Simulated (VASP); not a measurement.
Run report: TiAl, core levels calculation

TiAl (2 atoms in the cell), computed with Kohn-Sham DFT of a periodic cell, r2SCAN, DFT+U, VASP PAW PBE potentials, materialsproject, no spin polarisation (VASP 6.6.1).

The structure derives from a Materials Project entry.

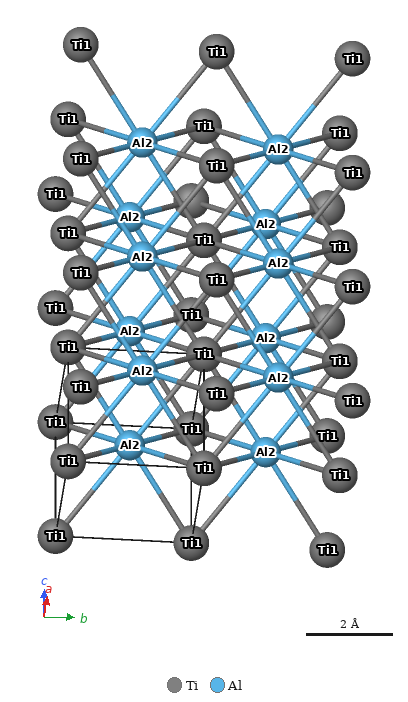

*The structure (ball-and-stick view of the cell of the calculation, repeated 2 × 2 × 3, seen at an oblique angle; atoms are numbered from 1 in the order of the input).*

INCAR:
```
PREC     = Accurate       # precision mode
ENCUT    = 520            # plane-wave cutoff, eV
EDIFF    = 1E-6           # SCF threshold, eV
ISMEAR   = 1              # smearing method
SIGMA    = 0.2            # smearing width, eV
LREAL    = F              # projectors in reciprocal space
LASPH    = T              # aspherical terms in the spheres
NELM     = 80             # most SCF steps
ALGO     = Normal         # electronic algorithm
ISIF     = 2              # what is computed and relaxed
LWAVE    = F              # write WAVECAR
LCHARG   = F              # write CHGCAR
LMAXMIX  = 4              # l up to which the mixer works
LDAU     = T              # DFT+U
LDAUTYPE = 1            
LDAUL    = 2 -1           # shell
LDAUU    = 6 0            # U, eV
LDAUJ    = 1 0          
LDAUPRINT= 1            
METAGGA  = R2SCAN         # meta-GGA
LMIXTAU  = T            
ICORELEVEL= 1
```

KPOINTS:
```
Automatic mesh
0
Gamma
  8 8 8
```

POSCAR:
```
Ti Al
 1.0000000000000000
     3.1790639999999999    0.0000000000000000    0.0000000000000000
     0.0000000000000000    3.1790639999999999    0.0000000000000000
     0.0000000000000000    0.0000000000000000    3.1790639999999999
 Ti  Al 
   1   1
Cartesian
  0.0000000000000000  0.0000000000000000  0.0000000000000000
  1.5895319999999999  1.5895319999999999  1.5895319999999999
```

Launch command:
```bash
ase convert -i cif -o vasp TiAl.cif POSCAR
cat potpaw_PBE.64/Ti_pv/POTCAR potpaw_PBE.64/Al/POTCAR > POTCAR
mpirun -np 1 vasp_std > vasp.out
```

OSZICAR:
```
N       E                     dE             d eps       ncg     rms          rms(c)
DAV:   1     0.573660425437E+02    0.57366E+02   -0.68322E+03   700   0.124E+03
DAV:   2    -0.185827595139E+02   -0.75949E+02   -0.74814E+02   700   0.298E+02
DAV:   3    -0.206439324331E+02   -0.20612E+01   -0.19680E+01   958   0.470E+01
DAV:   4    -0.206974717523E+02   -0.53539E-01   -0.53099E-01   874   0.625E+00
DAV:   5    -0.206988524103E+02   -0.13807E-02   -0.13789E-02   904   0.101E+00    0.145E+01
DAV:   6    -0.162949248076E+02    0.44039E+01   -0.16110E+01  1022   0.533E+01    0.362E+00
DAV:   7    -0.163289044525E+02   -0.33980E-01   -0.29132E-01   994   0.688E+00    0.156E+00
DAV:   8    -0.164309947498E+02   -0.10209E+00   -0.16789E-01   934   0.409E+00    0.707E-01
DAV:   9    -0.164431420476E+02   -0.12147E-01   -0.21400E-01   898   0.474E+00    0.414E-01
DAV:  10    -0.164607374152E+02   -0.17595E-01   -0.37730E-02   704   0.247E+00    0.207E-01
DAV:  11    -0.164628500010E+02   -0.21126E-02   -0.14924E-02   926   0.127E+00    0.159E-01
DAV:  12    -0.164655289662E+02   -0.26790E-02   -0.12374E-02   844   0.142E+00    0.479E-02
DAV:  13    -0.164654509899E+02    0.77976E-04   -0.37329E-04   906   0.238E-01    0.483E-02
DAV:  14    -0.164654529570E+02   -0.19671E-05   -0.46440E-05   816   0.917E-02    0.287E-02
DAV:  15    -0.164654315346E+02    0.21422E-04   -0.26845E-05   998   0.776E-02    0.177E-02
DAV:  16    -0.164654331230E+02   -0.15884E-05   -0.27403E-06   694   0.200E-02    0.116E-02
DAV:  17    -0.164654329150E+02    0.20807E-06   -0.62127E-07   384   0.919E-03
   1 F= -.16465433E+02 E0= -.16465009E+02  d E =-.127044E-02
```

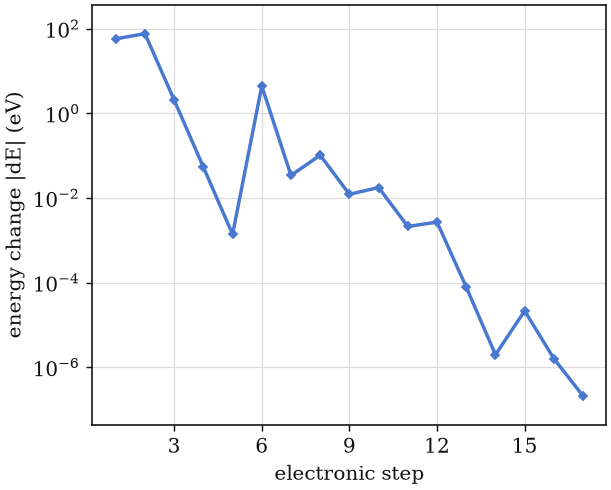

*Convergence of the self-consistent field: energy change |dE| against the electronic step.*

It takes 17 electronic steps. The density is held fixed in the first few steps, and dE rises again when its update begins.

Parts of OUTCAR:
```
PREC = Accurate
   ENCUT = 520
   EDIFF = 1E-6
   ISMEAR = 1
   LREAL = F
   LASPH = T
   NELM = 80
   ISIF = 2
   METAGGA = R2SCAN

 ion  position               nearest neighbor table
   1  0.000  0.000  0.000-   2 2.75   2 2.75   2 2.75   2 2.75   2 2.75   2 2.75   2 2.75   2 2.75

   2  0.500  0.500  0.500-   1 2.75   1 2.75   1 2.75   1 2.75   1 2.75   1 2.75   1 2.75   1 2.75

  LATTYP: Found a simple cubic cell.
 ALAT       =     3.1790640000

  Lattice vectors:

 A1 = (   3.1790640000,   0.0000000000,   0.0000000000)
 A2 = (   0.0000000000,   3.1790640000,   0.0000000000)
 A3 = (   0.0000000000,   0.0000000000,   3.1790640000)

Analysis of symmetry for initial positions (statically):
=====================================================================
 Subroutine PRICEL returns:
 Original cell was already a primitive cell.

 Routine SETGRP: Setting up the symmetry group for a
 simple cubic supercell.

 Subroutine GETGRP returns: Found 48 space group operations
 (whereof 48 operations were pure point group operations)
 out of a pool of 48 trial point group operations.

The static configuration has the point symmetry O_h .

Analysis of symmetry for dynamics (positions and initial velocities):
=====================================================================
 Subroutine PRICEL returns:
 Original cell was already a primitive cell.

 Routine SETGRP: Setting up the symmetry group for a
 simple cubic supercell.

 Subroutine GETGRP returns: Found 48 space group operations
 (whereof 48 operations were pure point group operations)
 out of a pool of 48 trial point group operations.

The dynamic configuration has the point symmetry O_h .

 Subroutine INISYM returns: Found 48 space group operations
 (whereof 48 operations are pure point group operations),
 and found     1 'primitive' translations

----------------------------------------------------------------------------------------

                                     Primitive cell

  volume of cell :      32.1290

  direct lattice vectors                    reciprocal lattice vectors
     3.179064000  0.000000000  0.000000000     0.314557996  0.000000000  0.000000000
     0.000000000  3.179064000  0.000000000     0.000000000  0.314557996  0.000000000
     0.000000000  0.000000000  3.179064000     0.000000000  0.000000000  0.314557996

  length of vectors
     3.179064000  3.179064000  3.179064000     0.314557996  0.314557996  0.314557996

  position of ions in fractional coordinates (direct lattice)
     0.000000000  0.000000000  0.000000000
     0.500000000  0.500000000  0.500000000

  ion indices of the primitive-cell ions
   primitive index   ion index
                 1           1
                 2           2

----------------------------------------------------------------------------------------

 KPOINTS: Automatic mesh

Automatic generation of k-mesh.
 Grid dimensions read from file:
 generate k-points for:    8    8    8

 Generating k-lattice:

  Cartesian coordinates                     Fractional coordinates (reciprocal lattice)
     0.039319749  0.000000000  0.000000000     0.125000000  0.000000000  0.000000000
     0.000000000  0.039319749  0.000000000     0.000000000  0.125000000  0.000000000
     0.000000000  0.000000000  0.039319749     0.000000000  0.000000000  0.125000000

  Length of vectors
     0.039319749  0.039319749  0.039319749

  Shift w.r.t. Gamma in fractional coordinates (k-lattice)
     0.000000000  0.000000000  0.000000000

 Subroutine IBZKPT returns following result:
 ===========================================

 Found     35 irreducible k-points:

 Following reciprocal coordinates:
            Coordinates               Weight
  0.000000  0.000000  0.000000      1.000000
  0.125000  0.000000  0.000000      6.000000
  0.250000  0.000000  0.000000      6.000000
  0.375000  0.000000  0.000000      6.000000
  0.500000  0.000000  0.000000      3.000000
  0.125000  0.125000  0.000000     12.000000
  0.250000  0.125000  0.000000     24.000000
  0.375000  0.125000  0.000000     24.000000
  0.500000  0.125000  0.000000     12.000000
  0.250000  0.250000  0.000000     12.000000
  0.375000  0.250000  0.000000     24.000000
  0.500000  0.250000  0.000000     12.000000
  0.375000  0.375000  0.000000     12.000000
  0.500000  0.375000  0.000000     12.000000
  0.500000  0.500000  0.000000      3.000000
  0.125000  0.125000  0.125000      8.000000
  0.250000  0.125000  0.125000     24.000000
  0.375000  0.125000  0.125000     24.000000
  0.500000  0.125000  0.125000     12.000000
  0.250000  0.250000  0.125000     24.000000
  0.375000  0.250000  0.125000     48.000000
  0.500000  0.250000  0.125000     24.000000
  0.375000  0.375000  0.125000     24.000000
  0.500000  0.375000  0.125000     24.000000
  0.500000  0.500000  0.125000      6.000000
  0.250000  0.250000  0.250000      8.000000
  0.375000  0.250000  0.250000     24.000000
  0.500000  0.250000  0.250000     12.000000
  0.375000  0.375000  0.250000     24.000000
  0.500000  0.375000  0.250000     24.000000
  0.500000  0.500000  0.250000      6.000000
  0.375000  0.375000  0.375000      8.000000
  0.500000  0.375000  0.375000     12.000000
  0.500000  0.500000  0.375000      6.000000
  0.500000  0.500000  0.500000      1.000000
   k-points           NKPTS =     35   k-points in BZ     NKDIM =     35   number of bands    NBANDS=     10
   number of dos      NEDOS =    301   number of ions     NIONS =      2
   total plane-waves  NPLWV =  13824
   dimension x,y,z NGX =    24 NGY =   24 NGZ =   24
   dimension x,y,z NGXF=    48 NGYF=   48 NGZF=   48
   ions per type =               1   1
   NGX,Y,Z   is equivalent  to a cutoff of  12.55, 12.55, 12.55 a.u.
   NGXF,Y,Z  is equivalent  to a cutoff of  25.10, 25.10, 25.10 a.u.
 SYSTEM =  unknown system
   PREC   = accura    normal or accurate (medium, high low for compatibility)
   ISTART =      0    job   : 0-new  1-cont  2-samecut
   ICHARG =      2    charge: 1-file 2-atom 10-const
   ISPIN  =      1    spin polarized calculation?
   LNONCOLLINEAR =      F non collinear calculations
   LSORBIT =      F    spin-orbit coupling
   LASPH  =      T    aspherical Exc in radial PAW
   ENCUT  =  520.0 eV  38.22 Ry    6.18 a.u.   5.91  5.91  5.91*2*pi/ulx,y,z
   NELM   =     80;   NELMIN=  2; NELMDL= -5     # of ELM steps
   EDIFF  = 0.1E-05   stopping-criterion for ELM
   LREAL  =      F    real-space projection
   EDIFFG = 0.1E-04   stopping-criterion for IOM
   NSW    =      0    number of steps for IOM
   IBRION =     -1    ionic relax: 0-MD 1-quasi-New 2-CG
   NFREE  =      0    steps in history (QN), initial steepest desc. (CG)
   ISIF   =      2    stress and relaxation
   ISYM   =      2    0-nonsym 1-usesym 2-fastsym
   POTIM  = 0.5000    time-step for ionic-motion
   TEBEG  =    0.0;   TEEND  =   0.0 temperature during run
   PSTRESS=    0.0 pullay stress
   NELECT =      13.0000    total number of electrons
   NUPDOWN=      -1.0000    fix difference up-down
   EMIN   =  10.00;   EMAX   =-10.00  energy-range for DOS
   EFERMI =   0.00;   METHOD = LEGACY
   ISMEAR =     1;   SIGMA  =   0.20  broadening in eV -4-tet -1-fermi 0-gaus
   EFERMI_NEDOS =   21; number of points for ismear=-14 and -15
   IALGO  =     38    algorithm
   IMIX   =      4    mixing-type and parameters
     AMIX     =   0.40;   BMIX     =  1.00
     AMIX_MAG =   1.60;   BMIX_MAG =  1.00
  volume/ion in A,a.u.               =      16.06       108.41
  Fermi-wavevector in a.u.,A,eV,Ry     =   1.210849  2.288173 19.948256  1.466155
  Thomas-Fermi vector in A             =   2.346383
   LORBIT       =      0    0 simple, 1 ext, 2 COOP (PROOUT), +10 PAW based schemes
 LDA+U is selected, type is set to LDAUTYPE =  1
   angular momentum for each species LDAUL =     2   -1
   U (eV)           for each species LDAUU =   6.0  0.0
   J (eV)           for each species LDAUJ =   1.0  0.0
   METAGGA = R2SCAN    functional components
   LHFCALC =     F    Hartree Fock is set to
   AEXX    =    0.0000 exact exchange contribution
   IVDW    =     0    specifies the selected vdW correction
   LEPSILON=     F    determine dielectric tensor
   LRPA    =     F    only Hartree local field effects (RPA)
 non-spin polarized calculation
 Methfessel and Paxton  Order N= 1 SIGMA  =   0.20
  energy-cutoff  :      520.00
  volume of cell :       32.13
 maximum number of plane-waves:       912
 NGX is ok and might be reduce to    24
   NGX = 11   NGY = 11   NGZ = 11

 number of electron      12.9999995 magnetization

 Free energy of the ion-electron system (eV)
  ---------------------------------------------------
  ext. energy  EPLUGINS =         0.00000000
  ---------------------------------------------------
  free energy    TOTEN  =       -20.69885241 eV

  energy without entropy =      -20.69768326  energy(sigma->0) =      -20.69846269

atom =   1  type =  1  l = 2

 onsite density matrix

spin component  1

  0.1065  0.0000 -0.0000 -0.0000  0.0000
  0.0000  0.1065  0.0000  0.0000 -0.0000
 -0.0000  0.0000  0.3190  0.0000  0.0000
 -0.0000  0.0000  0.0000  0.1065  0.0000
  0.0000 -0.0000  0.0000  0.0000  0.3190

spin component  2

  0.1065  0.0000 -0.0000 -0.0000  0.0000
  0.0000  0.1065  0.0000  0.0000 -0.0000
 -0.0000  0.0000  0.3190  0.0000  0.0000
 -0.0000  0.0000  0.0000  0.1065  0.0000
  0.0000 -0.0000  0.0000  0.0000  0.3190

 occupancies and eigenvectors

  o =  0.1065  v =  1.0000  0.0000  0.0000  0.0000  0.0000  0.0000  0.0000  0.0000  0.0000  0.0000      0.0000  0.0000  0.0000  0.0000  0.0000  0.0000  0.0000  0.0000  0.0000  0.0000
  o =  0.1065  v =  0.0000  0.0000  0.0000  0.0000  0.0000  1.0000  0.0000  0.0000  0.0000  0.0000      0.0000  0.0000  0.0000  0.0000  0.0000  0.0000  0.0000  0.0000  0.0000  0.0000
  o =  0.1065  v =  0.0000  0.9374 -0.0000 -0.3482  0.0000  0.0000  0.0000  0.0000  0.0000  0.0000      0.0000  0.0000  0.0000  0.0000  0.0000  0.0000  0.0000  0.0000  0.0000  0.0000
  o =  0.1065  v =  0.0000  0.0000  0.0000  0.0000  0.0000  0.0000  0.9374 -0.0000 -0.3482  0.0000      0.0000  0.0000  0.0000  0.0000  0.0000  0.0000  0.0000  0.0000  0.0000  0.0000
  o =  0.1065  v =  0.0000  0.3482 -0.0000  0.9374  0.0000  0.0000  0.0000  0.0000  0.0000  0.0000      0.0000  0.0000  0.0000  0.0000  0.0000  0.0000  0.0000  0.0000  0.0000  0.0000
  o =  0.1065  v =  0.0000  0.0000  0.0000  0.0000  0.0000  0.0000  0.3482 -0.0000  0.9374  0.0000      0.0000  0.0000  0.0000  0.0000  0.0000  0.0000  0.0000  0.0000  0.0000  0.0000
  o =  0.3190  v =  0.0000  0.0000  0.0000  0.0000  0.0000  0.0000  0.0000  0.9998 -0.0000 -0.0204      0.0000  0.0000  0.0000  0.0000  0.0000  0.0000  0.0000  0.0000  0.0000  0.0000
  o =  0.3190  v =  0.0000  0.0000  0.9998 -0.0000 -0.0204  0.0000  0.0000  0.0000  0.0000  0.0000      0.0000  0.0000  0.0000  0.0000  0.0000  0.0000  0.0000  0.0000  0.0000  0.0000
  o =  0.3190  v =  0.0000 -0.0000  0.0204 -0.0000  0.9998  0.0000  0.0000  0.0000  0.0000  0.0000      0.0000  0.0000  0.0000  0.0000  0.0000  0.0000  0.0000  0.0000  0.0000  0.0000
  o =  0.3190  v =  0.0000  0.0000  0.0000  0.0000  0.0000  0.0000 -0.0000  0.0204 -0.0000  0.9998      0.0000  0.0000  0.0000  0.0000  0.0000  0.0000  0.0000  0.0000  0.0000  0.0000

 eigenvalue-minimisations  :   384
 total energy-change (2. order) : 0.2080690E-06  (-0.6212726E-07)
 number of electron      12.9999989 magnetization

 Free energy of the ion-electron system (eV)
  ---------------------------------------------------
  ext. energy  EPLUGINS =         0.00000000
  ---------------------------------------------------
  free energy    TOTEN  =       -16.46543291 eV

  energy without entropy =      -16.46416248  energy(sigma->0) =      -16.46500944

 the core state eigenenergies are
   1-  1s  -4902.4190  2s   -539.4966  2p   -447.4140  3s    -55.1963
   2-  1s  -1522.2520  2s   -102.3566  2p    -63.2873

 E-fermi :   7.9355     XC(G=0): -11.8877     alpha+bet :-15.0412

 val. band max:        7.8690699570   @ k =   0.3750   0.3750   0.2500
 cond. band min:       7.9692850043   @ k =   0.2500   0.2500   0.2500
 fundamental gap:      0.1002150473
 Fermi energy:         7.9354799104

 k-point     1 :       0.0000    0.0000    0.0000
  band No.  band energies     occupation
      1     -27.7103      2.00000
      2     -27.7103      2.00000
      3     -27.7103      2.00000
      4      -2.3493      2.00000
      5       6.0908      2.00000
      6       6.0908      2.00000
      7      10.7887     -0.00000
      8      10.7887     -0.00000
      9      10.7887     -0.00000
     10      12.1817      0.00000

 k-point     2 :       0.1250    0.0000    0.0000
  band No.  band energies     occupation
      1     -27.7359      2.00000
      2     -27.7081      2.00000
      3     -27.7081      2.00000
      4      -2.0868      2.00000
      5       5.8967      2.00000
      6       6.2095      2.00000
      7      10.2216     -0.00000
      8      10.2216     -0.00000
      9      10.8221     -0.00000
     10      11.2944     -0.00000

 k-point     3 :       0.2500    0.0000    0.0000
  band No.  band energies     occupation
      1     -27.7974      2.00000
      2     -27.7028      2.00000
      3     -27.7028      2.00000
      4      -1.3210      2.00000
      5       4.9917      2.00000
      6       6.5224      2.00000
      7       9.4808     -0.00000
      8       9.4808     -0.00000
      9      10.4835     -0.00000
     10      10.9046     -0.00000

 k-point     4 :       0.3750    0.0000    0.0000
  band No.  band energies     occupation
      1     -27.8583      2.00000
      2     -27.6976      2.00000
      3     -27.6976      2.00000
      4      -0.1181      2.00000
      5       3.3633      2.00000
      6       6.8845      2.00000
      7       8.9828     -0.00000
      8       8.9828     -0.00000
      9      10.5587     -0.00000
     10      10.9895     -0.00000

 k-point     5 :       0.5000    0.0000    0.0000
  band No.  band energies     occupation
      1     -27.8833      2.00000
      2     -27.6954      2.00000
      3     -27.6954      2.00000
      4       1.1160      2.00000
      5       1.9201      2.00000
      6       7.0541      2.00000
      7       8.8096     -0.00000
      8       8.8096     -0.00000
      9      10.7380     -0.00000
     10      11.0254     -0.00000

 [... the levels of 17 k-points are left out ...]

 k-point    23 :       0.3750    0.3750    0.1250
  band No.  band energies     occupation
      1     -27.8372      2.00000

------------------------ aborting loop because EDIFF is reached ----------------------------------------

  FORCE on cell =-STRESS in cart. coord.  units (eV):
  Direction    XX          YY          ZZ          XY          YZ          ZX
  --------------------------------------------------------------------------------------
  -------------------------------------------------------------------------------------
  Total        1.2402888      1.2402888      1.2402888     -0.0000000      0.0000000     -0.0000000
  in kB       61.8494153     61.8494153     61.8494153     -0.0000000      0.0000000     -0.0000000
  external PRESSURE =      61.8494153 kB  Pullay stress =       0.0000000 kB

 VOLUME and BASIS-vectors are now :
 -----------------------------------------------------------------------------
  energy-cutoff  :      520.00
  volume of cell :       32.13
      direct lattice vectors                 reciprocal lattice vectors
     3.179064000  0.000000000  0.000000000     0.314557996  0.000000000  0.000000000
     0.000000000  3.179064000  0.000000000     0.000000000  0.314557996  0.000000000
     0.000000000  0.000000000  3.179064000     0.000000000  0.000000000  0.314557996

 POSITION                                       TOTAL-FORCE (eV/Angst)
 -----------------------------------------------------------------------------------
      0.00000      0.00000      0.00000         0.000000      0.000000      0.000000
      1.58953      1.58953      1.58953         0.000000      0.000000      0.000000
 -----------------------------------------------------------------------------------
    total drift:                               -0.000000      0.000000      0.000000

  FREE ENERGIE OF THE ION-ELECTRON SYSTEM (eV)
  ---------------------------------------------------
  free  energy   TOTEN  =       -16.4654329150 eV

  energy  without entropy=      -16.4641624786  energy(sigma->0) =      -16.46500944
```

CONTCAR:
```
Ti Al
   1.00000000000000
     3.1790639999999999    0.0000000000000000    0.0000000000000000
     0.0000000000000000    3.1790639999999999    0.0000000000000000
     0.0000000000000000    0.0000000000000000    3.1790639999999999
  Ti              Al
     1     1
Direct
     0.0000000000000000    0.0000000000000000    0.0000000000000000
     0.5000000000000000    0.5000000000000000    0.5000000000000000

  0.00000000E+00  0.00000000E+00  0.00000000E+00
  0.00000000E+00  0.00000000E+00  0.00000000E+00
```

Summary:

- outcome: converged
- space group (tolerance 0.01 Å): Pm-3m (221)
- electrons treated: 13
- free energy: −16.4654 eV
- Fermi energy of the self-consistent step: 7.936 eV
- gap on the k-point mesh: none (metallic)
- pressure: 6.18 GPa
- largest force (length of the vector): under 0.001 eV/Å
- hardware: 1 thread of AMD EPYC (Zen 5), 450 GiB of memory available, shared host
- wall time: 32 s
- peak memory: 0.12 GiB

Remarks:

The cell is under a pressure of 6.2 GPa at this level, so it is not at its equilibrium volume.
